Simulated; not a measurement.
# BP: the dielectric function

BP, cubic, space group F4̄3m (No. 216), a = 4.538 Å. The program computed the response with PBE, for independent particles, on a mesh of 8 × 8 × 8 k-points, with Gaussian lines of 0.17 eV full width.

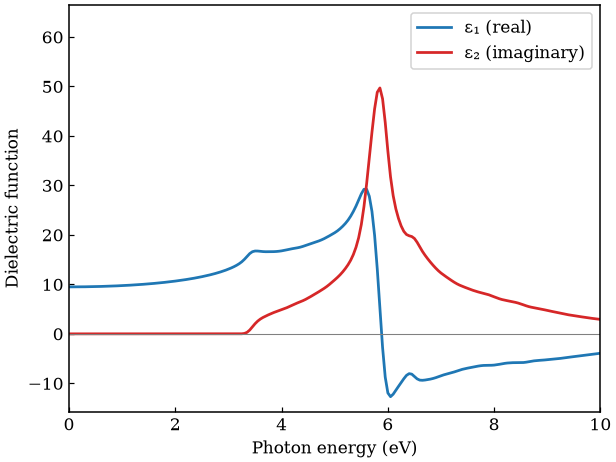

The curve of ε₁ starts from ε∞ = 9.49, which gives a refractive index of 3.08 for light well below the gap. ε₂ is largest at 5.8 eV, where it reaches 49.7. ε₁ turns negative at 5.9 eV. The smallest vertical gap on the mesh is 3.40 eV.

Small bumps, above all near the onset, can be left over from the k-mesh. Excitons are missing, so measured absorption is stronger near its onset. Local fields are left out too. The smallest gap of all, 1.26 eV on the mesh, is indirect; the weak absorption that sets in there needs phonons and is missing here. PBE as a rule gives too small gaps, so direct absorption probably starts at a higher energy in the real crystal.

Measured cost: 5 s on 4 threads of AMD EPYC (Zen 3), shared host (SCF and optical response, PBE, BP, 2 atoms, k-mesh 9×9×9, cutoff 420 eV, dense mesh 8×8×8).
